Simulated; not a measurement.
# Band structure of MgO

MgO, hexagonal, space group P6₃/mmc (No. 194), with a = 3.494 Å and c = 4.194 Å. These bands were calculated with the PBEsol functional (a plane-wave cutoff of 420 eV and 9 × 9 × 6 k-points). Dots are the computed points. Zero is the top of the valence band.

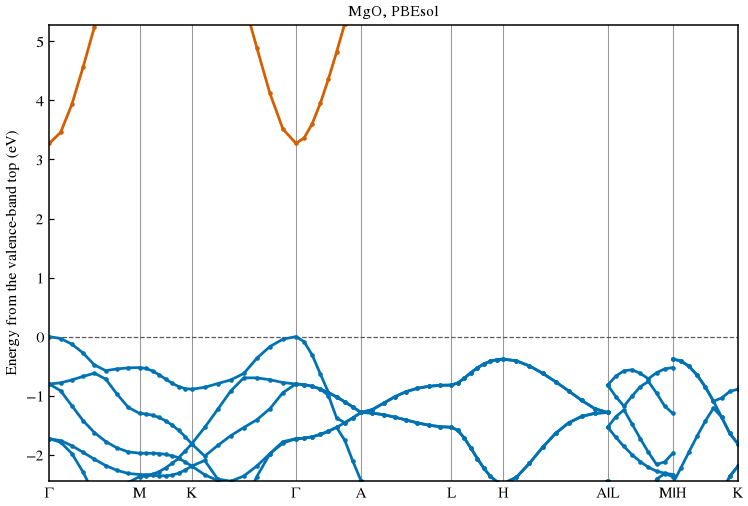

## Questions

1. Where on the path is the highest filled state?
2. Where does the lowest empty state lie?
3. Is the gap on this path direct, and how large is it?

## Answers

1. At Γ.
2. At Γ.
3. Direct, 3.27 eV.

PBEsol as a rule gives too small a gap, so the measured one is probably larger. MgO normally takes another structure (Fm3̄m).

What the underlying runs cost (PBEsol, MgO, 4 atoms, k-mesh 9×9×6, cutoff 420 eV), all on 2 threads of Arm Neoverse N1, shared host:

| run | dense mesh | wall time |
| --- | --- | --- |
| cell relaxation | – | 4.3 s |
| SCF, dense-mesh levels and bands, from a saved state | 15×15×10 | 7.7 s |
